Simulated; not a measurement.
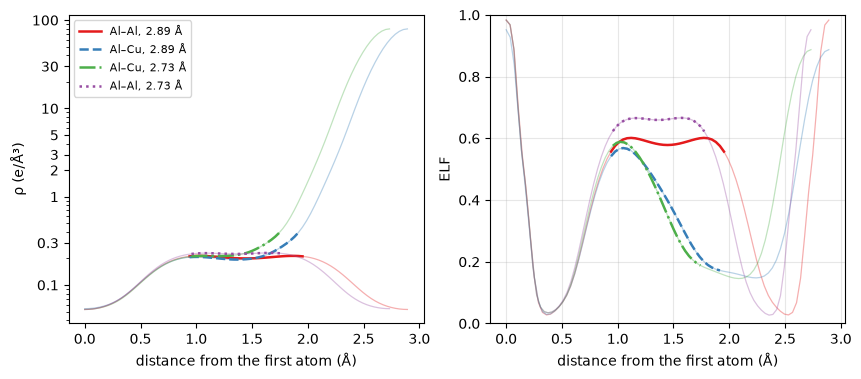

Figure 1: Al₃Cu. Valence electron density and ELF along straight lines between neighbouring atoms. Thin, pale parts lie inside the atomic spheres.

Space group P4/mmm; a point of a scan over the structure, not its minimum; a structure from a database of computed crystals, not necessarily the ambient phase; computed without spin polarisation; PAW files of the earlier set (soft_1).

All numbers below come from DFT PBE, scalar-relativistic, plane waves, PAW.

In a PAW calculation such maps are meaningful between the atoms, not at the nuclei.

Compare the contacts.

Al–Al (2.89 Å): the density is about 0.2 e/Å³ at the midpoint; the ELF peaks at about 0.60 between the atoms.
Al–Cu (2.89 Å): ρ is about 0.2 e/Å³ halfway; the ELF is about 0.40 at the midpoint.
Al–Cu (2.73 Å): the density is about 0.22 e/Å³ at the midpoint; the ELF is about 0.40 at the midpoint.
Al–Al (2.73 Å): ρ is about 0.22 e/Å³ halfway; the ELF peaks at about 0.65 between the atoms.

Cost: the PBE single point behind this (4 atoms in its input) took 22 s (wall time) on 2 threads of Arm Neoverse N1, with a peak memory of 0.5 GiB. Command: `dft run input.yaml --threads 2 --pin off --max-ram 4096MiB --backend cpu --events-out ev --progress --plain --runs-dir out`. The host was shared, and the program was a development build.
